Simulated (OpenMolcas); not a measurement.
## Ni²⁺: multiconfigurational calculation

System: Ni²⁺, among 8 point charges of −1.6 e at 1.72 Å, cube (Oh), whose field is part of the energies.
Method: state-averaged CASSCF, active space 8 electrons in the shell 3d, basis ANO-RCC-VTZP, DKH2 scalar Hamiltonian, spin-orbit coupling by RASSI with atomic mean-field integrals (OpenMolcas).

The input:
```
&GATEWAY
Coord
1

Ni 0.0 0.0 0.0
Basis=ANO-RCC-VTZP
Group=XYZ
NoMove
AngMom=0.0 0.0 0.0
AMFI
XField
4 Angstrom 0
0.993042 0.993042 0.993042 -1.600000
0.993042 0.993042 -0.993042 -1.600000
0.993042 -0.993042 0.993042 -1.600000
0.993042 -0.993042 -0.993042 -1.600000
&SEWARD
&RASSCF
FileOrb=start.orb
Symmetry=1
Spin=3
nActEl=8 0 0
Inactive=3 6
Ras2=5 0
CIRoot=10 10 1
SDav=10
CIMx=300
Iter=120 100
PrWF=0.3
OrbListing=Nothing
MaxOrb=0
SupSym
1
15 4 5 6 7 8 12 13 14 15 16 17 18 19 20 21
0
>>> COPY $Project.JobIph JOB001
&RASSCF
FileOrb=start.orb
Symmetry=1
Spin=1
nActEl=8 0 0
Inactive=3 6
Ras2=5 0
CIRoot=15 15 1
SDav=15
CIMx=300
Iter=120 100
PrWF=0.3
OrbListing=Nothing
MaxOrb=0
SupSym
1
15 4 5 6 7 8 12 13 14 15 16 17 18 19 20 21
0
>>> COPY $Project.JobIph JOB002
&RASSI
NrOfJobIphs=2 10 15
1 2 3 4 5 6 7 8 9 10
1 2 3 4 5 6 7 8 9 10 11 12 13 14 15
IphNames
JOB001
JOB002
EJob
SpinOrbit
DIPRint=1.0
SOCoupling=1000.0
Subsets=2
Property=9
'ANGMOM' 1 'ANGMOM' 2 'ANGMOM' 3 'MLTPL  1' 1 'MLTPL  1' 2 'MLTPL  1' 3
'AMFI' 1 'AMFI' 2 'AMFI' 3
SOProperty=3
'ANGMOM' 1 'ANGMOM' 2 'ANGMOM' 3
```

The file start.orb holds starting orbitals from an earlier step. A driver script formed the levels outside the program, from RASSI's spin-orbit matrix and the active-space energies, averaged over the components of each term or state.

Launched with:
```bash
OMP_NUM_THREADS=1 MOLCAS_MEM=1689 MOLCAS_PROJECT=a pymolcas a.inp > a.log  # once for each step of the input, in one work folder
```

Log (extracts):
```
--- SEWARD ---
Basis set label: NI.ANO-RCC...6S5P3D2F1G.

      Electronic valence basis set:
      ------------------
      Associated Effective Charge  28.000000 au
      Associated Actual Charge     28.000000 au
      Nuclear Model: Point charge

      Shell  nPrim  nBasis  Cartesian Spherical Contaminant
         s      21       6        X
         p      15       5        X
         d      10       3                 X
         f       6       2                 X
         g       4       1                 X
                  Relativistic Douglas-Kroll-Hess integrals:
                    - DKH order of Hamiltonian: 2
                    - DKH order of Properties : 0
                  Atomic mean-field integrals
--- RASSCF ---
Wave function specifications:
      -----------------------------

      Number of closed shell electrons          18
      Number of electrons in active shells       8
      Max number of holes in RAS1 space          0
      Max nr of electrons in RAS3 space          0
      Number of inactive orbitals                9
      Number of active orbitals                  5
      Number of secondary orbitals              45
      Spin quantum number                      1.0
      State symmetry                             1
Orbital specifications:
      -----------------------

      Symmetry species                           1   2
                                                ag  au
      Frozen orbitals                            0   0
      Inactive orbitals                          3   6
      Active orbitals                            5   0
      RAS1 orbitals                              0   0
      RAS2 orbitals                              5   0
      RAS3 orbitals                              0   0
      Secondary orbitals                        22  23
      Deleted orbitals                           0   0
      Number of basis functions                 30  29
      Number of CSFs                            10
      Number of root(s) required                10
      Iter CI   SX   CI       RASSCF       Energy    max ROT     max BLB   max BLB  Level Ln srch  Step   QN
          iter iter root      energy       change     param      element    value   shift minimum  type update
 Nr of preliminary CI iterations:   1
      Total energies have been shifted. Add                -1000.00 au
        1   1   11    0  -525.99286405    0.00E+00  -1.08E-01*   5  13 1  3.13E-01*  0.00   0.00    SX    NO
        2   1   13    0  -526.02971956   -3.69E-02*  9.24E-02    5  11 2  2.66E-01*  0.00   0.00    SX    NO
        3   1   11    0  -526.03004616   -3.27E-04* -7.81E-02    5  11 2 -2.46E-01*  0.00   0.00    SX    NO
        4   1   13    0  -526.03753761   -7.49E-03*  8.06E-02    6  12 2  2.38E-01*  0.00   0.00    SX    NO
        5   1   11    0  -526.03584873    1.69E-03*  2.54E-02    5  11 2 -2.33E-01*  0.00   0.50    LS   YES
        6   1   11    0  -526.07560319   -3.98E-02*  2.84E-02    5  11 2 -8.34E-02*  0.00   1.59    SX   YES
        7   1   11    0  -526.07805108   -2.45E-03*  2.29E-02    6  12 2  6.93E-02*  0.00   0.56    SX   YES
        8   1   11    0  -526.07901893   -9.68E-04* -2.00E-02    6  12 2 -5.86E-02*  0.00   0.54    SX   YES
        9   1   11    0  -526.07975042   -7.31E-04*  1.77E-02    6  12 2  5.17E-02*  0.00   0.53    SX   YES
       10   1   11    0  -526.08013192   -3.82E-04*  1.62E-02    6  12 2 -4.65E-02*  0.00   0.52    SX   YES
        ...
       52   1   11    0  -526.08170552    4.01E-08* -4.63E-03    6  12 2 -1.81E-02*  0.00   0.50    SX   YES
       53   1   11    0  -526.08193814   -2.33E-04* -1.33E-03    6  12 2  7.39E-03*  0.00   0.71    QN   YES
       54   1    6    0  -526.08198414   -4.60E-05* -7.42E-06    6  19 1  2.29E-05   0.00   1.00    QN   YES
       55   1    4    0  -526.08198414   -7.08E-10   1.01E-06    2  11 2  2.80E-06   0.00   1.03    QN   YES
      Convergence after 55 iterations
       56   1    4    0  -526.08198414   -1.34E-11   1.01E-06    8  16 1  6.41E-07   0.00   1.03    QN   YES
      Natural orbitals and occupation numbers for root  1
      sym 1:   1.078009   1.078009   2.000000   1.921991   1.921991
      Natural orbitals and occupation numbers for root  2
      sym 1:   1.984311   1.015689   1.984311   1.015689   2.000000
      Natural orbitals and occupation numbers for root  3
      sym 1:   1.970086   1.029914   2.000000   1.970086   1.029914
::    RASSCF root number  1 Total energy:  -1526.12578571
::    RASSCF root number  2 Total energy:  -1526.12578571
::    RASSCF root number  3 Total energy:  -1526.12578571
::    RASSCF root number  4 Total energy:  -1526.10345853
::    RASSCF root number  5 Total energy:  -1526.10345853
::    RASSCF root number  6 Total energy:  -1526.10345853
::    RASSCF root number  7 Total energy:  -1526.07560050
::    RASSCF root number  8 Total energy:  -1526.01883606
::    RASSCF root number  9 Total energy:  -1526.01883606
::    RASSCF root number 10 Total energy:  -1526.01883606
--- RASSCF ---
Wave function specifications:
      -----------------------------

      Number of closed shell electrons          18
      Number of electrons in active shells       8
      Max number of holes in RAS1 space          0
      Max nr of electrons in RAS3 space          0
      Number of inactive orbitals                9
      Number of active orbitals                  5
      Number of secondary orbitals              45
      Spin quantum number                      0.0
      State symmetry                             1
Orbital specifications:
      -----------------------

      Symmetry species                           1   2
                                                ag  au
      Frozen orbitals                            0   0
      Inactive orbitals                          3   6
      Active orbitals                            5   0
      RAS1 orbitals                              0   0
      RAS2 orbitals                              5   0
      RAS3 orbitals                              0   0
      Secondary orbitals                        22  23
      Deleted orbitals                           0   0
      Number of basis functions                 30  29
      Number of CSFs                            15
      Number of root(s) required                15
      Iter CI   SX   CI       RASSCF       Energy    max ROT     max BLB   max BLB  Level Ln srch  Step   QN
          iter iter root      energy       change     param      element    value   shift minimum  type update
 Nr of preliminary CI iterations:   1
      Total energies have been shifted. Add                -1000.00 au
        1   1    8    0  -525.99611230    0.00E+00   4.62E-03    5  13 1 -1.12E-02*  0.00   0.00    SX    NO
        2   1   11    0  -525.99619944   -8.71E-05*  3.15E-03    6  12 2 -1.13E-02*  0.00   0.00    SX    NO
        3   1   11    0  -525.99618964    9.80E-06*  3.45E-03    6  12 2  1.05E-02*  0.00   0.00    SX    NO
        4   1   11    0  -525.99617599    1.37E-05* -3.62E-03    6  12 2 -1.14E-02*  0.00   0.00    SX    NO
        5   1   11    0  -525.99616197    1.40E-05* -2.65E-03    6  12 2  1.20E-02*  0.00   0.49    SX   YES
        6   1   11    0  -525.99627374   -1.12E-04* -7.85E-04    6  12 2 -5.08E-03*  0.00   0.70    QN   YES
        7   1    7    0  -525.99629816   -2.44E-05* -8.22E-06    5  13 1  3.33E-05   0.00   1.01    QN   YES
        8   1    3    0  -525.99629816   -1.43E-09   2.03E-07    2  10 2  1.22E-06   0.00   1.00    QN   YES
      Convergence after  8 iterations
        9   1    3    0  -525.99629816   -1.59E-12   2.03E-07    2  10 2 -3.45E-07   0.00   1.00    QN   YES
      Natural orbitals and occupation numbers for root  1
      sym 1:   1.341160   1.819296   1.996237   1.180027   1.663281
      Natural orbitals and occupation numbers for root  2
      sym 1:   1.989838   1.383103   1.140271   1.862707   1.624080
      Natural orbitals and occupation numbers for root  3
      sym 1:   1.855931   1.146230   1.616198   1.390931   1.990710
::    RASSCF root number  1 Total energy:  -1526.04356487
::    RASSCF root number  2 Total energy:  -1526.04356487
::    RASSCF root number  3 Total energy:  -1526.04356487
::    RASSCF root number  4 Total energy:  -1526.03789361
::    RASSCF root number  5 Total energy:  -1526.03789361
::    RASSCF root number  6 Total energy:  -1525.99908081
::    RASSCF root number  7 Total energy:  -1525.99908081
::    RASSCF root number  8 Total energy:  -1525.99908081
::    RASSCF root number  9 Total energy:  -1525.98976682
::    RASSCF root number 10 Total energy:  -1525.98976682
::    RASSCF root number 11 Total energy:  -1525.98976682
::    RASSCF root number 12 Total energy:  -1525.98635837
::    RASSCF root number 13 Total energy:  -1525.98090552
::    RASSCF root number 14 Total energy:  -1525.98090552
::    RASSCF root number 15 Total energy:  -1525.82327831
--- RASSI ---
SPIN-FREE ENERGIES:
  (Shifted by EMIN (a.u.) =      -1526.1257857070)

 SF State       Relative EMIN(au)   Rel lowest level(eV)    D:o, cm**(-1)      L_eff

     1             0.0000000000        0.0000000000              0.0000         3.0
     2             0.0000000000        0.0000000000              0.0000         3.0
     3             0.0000000000        0.0000000000              0.0000         3.0
     4             0.0223271773        0.6075534463           4900.2490         3.0
     5             0.0223271773        0.6075534463           4900.2490         3.0
     6             0.0223271773        0.6075534463           4900.2490         3.0
     7             0.0501852109        1.3656091577          11014.3807         3.0
    11             0.0822208381        2.2373429820          18045.3881         2.2
    12             0.0822208381        2.2373429820          18045.3881         2.2
    13             0.0822208381        2.2373429820          18045.3881         2.2
    14             0.0878920937        2.3916657094          19290.0849         2.5
    15             0.0878920937        2.3916657094          19290.0849         2.5
    10             0.1069496502        2.9102482391          23472.7350         1.0
     8             0.1069496502        2.9102482391          23472.7350         1.0
     9             0.1069496502        2.9102482391          23472.7350         1.0
    16             0.1267048961        3.4478158673          27808.5104         3.9
    17             0.1267048961        3.4478158673          27808.5104         3.9
    18             0.1267048961        3.4478158673          27808.5104         3.9
    19             0.1360188901        3.7012625563          29852.6958         4.0
    20             0.1360188901        3.7012625563          29852.6958         4.0
    21             0.1360188901        3.7012625563          29852.6958         4.0
    22             0.1394273372        3.7940111271          30600.7634         4.0
    23             0.1448801907        3.9423908284          31797.5264         3.7
    24             0.1448801907        3.9423908284          31797.5264         3.7
    25             0.3025074013        8.2316457404          66392.7004         0.2
     Dipole printing threshold changed to   1.00000000E+00
Eigenvalues of complex Hamiltonian:
   -----------------------------------
  (Shifted by EMIN (a.u.) =      -1526.1257857070)

 SO State       Relative EMIN(au)   Rel lowest level(eV)    D:o, cm**(-1)     J-value

     1            -0.0045928411        0.0000000000              0.0000         3.2
     2            -0.0026624977        0.0525273182            423.6614         3.1
     3            -0.0026624977        0.0525273182            423.6614         2.7
     4            -0.0026624977        0.0525273182            423.6614         3.1
     5             0.0008791363        0.1489000907           1200.9602         2.7
     6             0.0008791363        0.1489000907           1200.9602         2.6
     7             0.0017715912        0.1731850260           1396.8314         2.4
     8             0.0017715912        0.1731850260           1396.8314         2.4
     9             0.0017715912        0.1731850260           1396.8314         2.4
    10             0.0218829807        0.7204438136           5810.7712         2.6
    11             0.0218829807        0.7204438136           5810.7712         2.7
    12             0.0218829807        0.7204438136           5810.7712         2.6
    13             0.0226014598        0.7399946254           5968.4592         2.5
    14             0.0226014598        0.7399946254           5968.4592         2.6
    15             0.0226014598        0.7399946254           5968.4592         2.5
    16             0.0226286424        0.7407343017           5974.4251         2.3
    17             0.0226286424        0.7407343017           5974.4251         2.3
    18             0.0238746847        0.7746408379           6247.8997         2.4
    19             0.0506140756        1.5022567337          12116.5177         2.4
    20             0.0506140756        1.5022567337          12116.5177         2.4
    21             0.0506140756        1.5022567337          12116.5177         2.4
    22             0.0819857287        2.3559229025          19001.7997         1.5
    23             0.0819857287        2.3559229025          19001.7997         1.7
    24             0.0819857287        2.3559229025          19001.7997         1.9
    25             0.0871008391        2.4951121480          20124.4367         1.7
    26             0.0871008391        2.4951121481          20124.4367         2.1
    27             0.1061006775        3.0121240899          24294.4192         1.1
    28             0.1061006775        3.0121240899          24294.4192         1.8
    29             0.1061006775        3.0121240899          24294.4192         1.8
    30             0.1063687129        3.0194177026          24353.2461         1.3
    31             0.1063687129        3.0194177026          24353.2461         1.9
    32             0.1084361855        3.0756764978          24807.0039         0.7
    33             0.1084361855        3.0756764978          24807.0039         1.0
    34             0.1084361855        3.0756764978          24807.0039         0.7
    35             0.1096344416        3.1082827079          25069.9908         0.1
    36             0.1268617469        3.5770615682          28850.9472         3.2
    37             0.1268617469        3.5770615682          28850.9472         3.1
    38             0.1268617469        3.5770615682          28850.9472         3.0
    39             0.1360915418        3.8282170820          30876.6531         3.6
    40             0.1360915418        3.8282170820          30876.6531         3.8
    41             0.1360915418        3.8282170820          30876.6531         1.9
Weights of the five most important spin-orbit-free states for each spin-orbit state.

 SO State  Total energy (au)           Spin-free states, spin, and weights
 -------------------------------------------------------------------------------------------------------
    1        -0.004593       3 1.0  0.3332    1 1.0  0.3332    2 1.0  0.3332   22 0.0  0.0005   10 1.0  0.0000
    2        -0.002662       3 1.0  0.4724    2 1.0  0.3960    1 1.0  0.1166    4 1.0  0.0055    6 1.0  0.0052
    3        -0.002662       3 1.0  0.4686    1 1.0  0.3813    2 1.0  0.1350    6 1.0  0.0064    5 1.0  0.0052
    4        -0.002662       1 1.0  0.4870    2 1.0  0.4540    3 1.0  0.0440    4 1.0  0.0060    5 1.0  0.0055
    5         0.000879       3 1.0  0.4080    2 1.0  0.3519    1 1.0  0.1829    5 1.0  0.0254    4 1.0  0.0251
    6         0.000879       1 1.0  0.4456    2 1.0  0.2767    3 1.0  0.2205    6 1.0  0.0319    4 1.0  0.0120
    7         0.001772       3 1.0  0.4900    2 1.0  0.3366    1 1.0  0.1543    4 1.0  0.0074    6 1.0  0.0069
    8         0.001772       3 1.0  0.4396    1 1.0  0.3423    2 1.0  0.1989    6 1.0  0.0078    5 1.0  0.0071
    9         0.001772       1 1.0  0.4842    2 1.0  0.4454    3 1.0  0.0513    4 1.0  0.0075    5 1.0  0.0072
   10         0.021883       4 1.0  0.4896    6 1.0  0.4243    5 1.0  0.0712    3 1.0  0.0061    2 1.0  0.0050
   11         0.021883       5 1.0  0.4922    6 1.0  0.4916    1 1.0  0.0070    3 1.0  0.0040    2 1.0  0.0038
   12         0.021883       4 1.0  0.4942    5 1.0  0.4216    6 1.0  0.0692    2 1.0  0.0060    3 1.0  0.0047
```

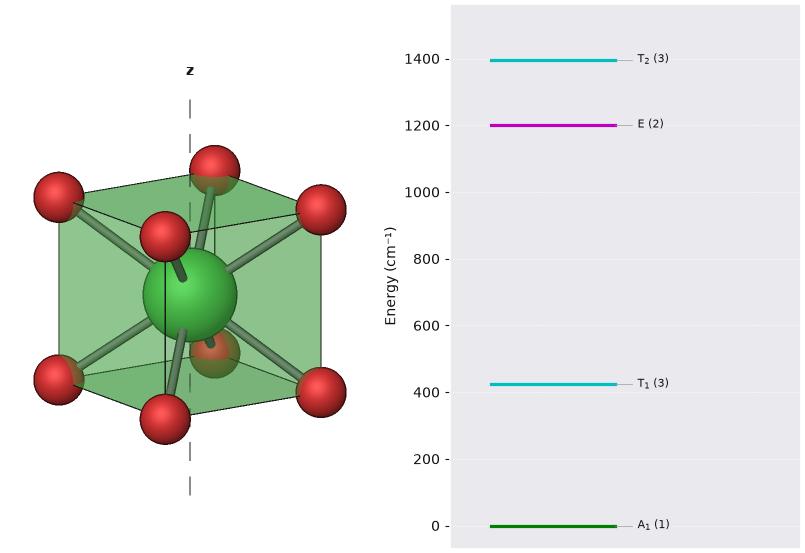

Fig. 1: Ni²⁺ (3d⁸) among 8 point charges of −1.6 e at 1.72 Å, arranged as: cube (Oh), with its levels. Labels give the representation in O, Td, D4 or D3 as the site allows (double group for half-integer spin) where it could be assigned and, in brackets, the degeneracy; spin-free states, where drawn, share the zero of the spin-orbit levels. The ground level is A₁, non-degenerate, 100 % from states of spin multiplicity 3. The next level lies at 424 cm⁻¹ (T₁).

Key numbers:

```
                                 quantity                      value
                                  outcome                  converged
      energy of the lowest spin-free term        −1526.12579 hartree
    energy of the lowest spin-orbit level        −1526.13038 hartree
largest spread among components of a term                   0.0 cm⁻¹
                                 hardware  1 CPU thread, shared host
                                wall time                        8 s
```

Remarks:

Without dynamic correlation the splittings between terms come out too large, often by 20 to 50 %. To bear in mind: point charges lack covalency, field too small at true ligand charges.
